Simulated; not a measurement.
# Geometry relaxation, with input and output: HCl

System: HCl.
Method: RKS PBE0-D4/def2-TZVP.

Figures and captions count atoms from 1; the log counts them from 0 in places.

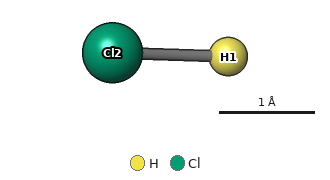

*The input geometry (ball-and-stick view, seen at a tilt; atoms are numbered from 1 in the order of the input).*

Bond lengths as drawn: Cl–H 1.29 Å.

The input:
```yaml
crystal:
  periodic: [false, false, false]
  atoms:
    - {symbol: H, position_ang: [-1.213692, 1.849845, 1.830285]}
    - {symbol: Cl, position_ang: [-0.372877, 2.265426, 0.944967]}
basis:
  gaussian: {orbitals: def2-TZVP}
hamiltonian: {xc: pbe0, dispersion: d4}
relax: {f_tol: 0.005, max_steps: 200}
```

Machine: 8 threads of Oxide Virtual Turin-like, 27 GiB of memory available, shared host.

Run as:
```bash
dft run in.yaml --threads 8 --pin off --events-out ev --progress --plain --max-ram 19148MiB
```

What the program printed:
```
Functional definition: PBE0
  name "PBE0"
  cite "Adamo & Barone, J. Chem. Phys. 110, 6158 (1999) doi:10.1063/1.478522"
  cite "Perdew, Burke & Ernzerhof, Phys. Rev. Lett. 77, 3865 (1996) doi:10.1103/PhysRevLett.77.3865"
  parent pbe
  parameter a = 0.25
  parameter kappa = 0.804
  parameter beta = 0.06672455060314922
  exchange = (1 - a)*pbe_x(kappa = kappa, mu = beta*pi^2/3) + a*exact_x
  correlation = pbe_c(beta = beta)
312 factors; their error is unknown
mean field evaluation 1: about -12535.0571 eV, gradient 9.4e0 eV
mean field evaluation 2: about -12535.1362 eV, gradient 8.7e0 eV
mean field evaluation 4: about -12535.2759 eV, gradient 2.2e-1 eV
mean field evaluation 8: about -12535.3146 eV, gradient 5.8e-4 eV
mean field -12535.31456959 eV, -460.6643136910 hartree, gradient 4.2e-5 eV, S^2 0.000000; 0 other end points of the search recorded, 0 dependent functions left out
the calculation of the forces begins
reference -12535.31458499 eV, -460.6643142570 hartree; 9, 9 occupied and 34, 34 virtual orbitals, 312 factors
relax step   1: F+E_penalty+E_count = -12535.31915605 eV  Δ(F+E_penalty+E_count) = +0.000e0 eV  max|allowed force component| = 2.348e-1 eV/Å  Δτ_max = 0.0000 Å  (20 SCF iters, accepted)
these checks for a lower state are left out or cut short: starts, cluster_reference, orbital_swaps, neighbouring_geometries, increment
312 factors; their error is unknown
mean field evaluation 16: about -12535.3161 eV, gradient 9.5e-6 eV
mean field -12535.31614860 eV, -460.6643717187 hartree, gradient 9.8e-6 eV, S^2 0.000000; 0 other end points of the search recorded, 0 dependent functions left out
the calculation of the forces begins
reference -12535.31616397 eV, -460.6643722835 hartree; 9, 9 occupied and 34, 34 virtual orbitals, 312 factors
relax step   2: F+E_penalty+E_count = -12535.32072997 eV  Δ(F+E_penalty+E_count) = -1.574e-3 eV  max|allowed force component| = 9.591e-2 eV/Å  Δτ_max = 0.0033 Å  (25 SCF iters, accepted)
these checks for a lower state are left out or cut short: starts, cluster_reference, orbital_swaps, neighbouring_geometries, increment
312 factors; their error is unknown
mean field -12535.31645837 eV, -460.6643831024 hartree, gradient 1.0e-5 eV, S^2 0.000000; 0 other end points of the search recorded, 0 dependent functions left out
the calculation of the forces begins
reference -12535.31647371 eV, -460.6643836663 hartree; 9, 9 occupied and 34, 34 virtual orbitals, 312 factors
relax step   3: F+E_penalty+E_count = -12535.32103622 eV  Δ(F+E_penalty+E_count) = -3.063e-4 eV  max|allowed force component| = 1.726e-3 eV/Å  Δτ_max = 0.0022 Å  (25 SCF iters, accepted)
312 factors; their error is unknown
mean field evaluation 32: about -12535.1428 eV, gradient 8.7e0 eV
```

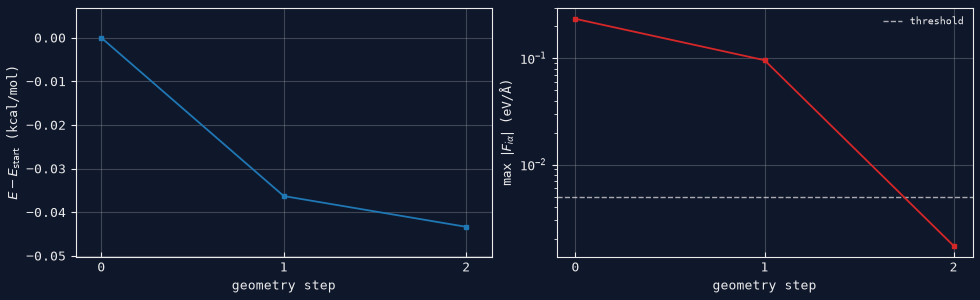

*Progress of the relaxation, step by step (the first geometry is step 0 here and step 1 in the log).*

Over 2 geometry steps the energy falls by 0.04 kcal/mol. The largest force component goes from 0.23 to 0.0017 eV/Å. The largest moves after the best rigid fit, 0.005 Å, are those of H1 and Cl2. Largest moves by element: H 0.005 Å, Cl 0.005 Å. Distances before and after: H1–Cl2 1.290 → 1.279 Å. (Atoms are counted from 1 in the order of the input.)

```
mean field -12535.31645837 eV, -460.6643831024 hartree, gradient 1.0e-5 eV, S^2 0.000000; 1 other end points of the search recorded, 0 dependent functions left out
the calculation of the forces begins
reference -12535.31647371 eV, -460.6643836663 hartree; 9, 9 occupied and 34, 34 virtual orbitals, 312 factors
Total energy: -12535.32105156 eV, -460.6645518991 hartree
Atom 0 at    -1.210119     1.851611     1.826523 Å, force    -0.001639    -0.000810     0.001726 eV/Å
Atom 1 at    -0.376450     2.263660     0.948729 Å, force     0.001639     0.000810    -0.001726 eV/Å
Dipole moment:    -0.171193    -0.084614     0.180254 e Å
```

Trajectory as extended XYZ (Å, eV, eV/Å), 3 frames, from step=1 to step=3:
```
2
Properties=species:S:1:pos:R:3:forces:R:3 step=1 energy=-12535.31916
H    -1.2137    1.8498    1.8303    0.2230   0.1102  -0.2348
Cl   -0.3729    2.2654    0.9450   -0.2230  -0.1102   0.2348
2
Properties=species:S:1:pos:R:3:forces:R:3 step=2 energy=-12535.32073
H    -1.2116    1.8509    1.8280    0.0911   0.0450  -0.0959
Cl   -0.3750    2.2644    0.9472   -0.0911  -0.0450   0.0959
2
Properties=species:S:1:pos:R:3:forces:R:3 step=3 energy=-12535.32104
H    -1.2101    1.8516    1.8265   -0.0016  -0.0008   0.0017
Cl   -0.3765    2.2637    0.9487    0.0016   0.0008  -0.0017
```

Results in brief:

| quantity | value |
| --- | --- |
| outcome | converged |
| total energy | −12535.3211 eV |
| mean-field energy | −12535.3165 eV |
| dispersion energy | −0.0046 eV |
| SCF solution under orbital rotations | stable |
| largest force (length of the vector) at the end | 0.003 eV/Å |
| dipole moment | 1.26 D |
| wall time | 0.8 s (CPU time 2.3 s) |
| peak memory | 0.6 GiB |
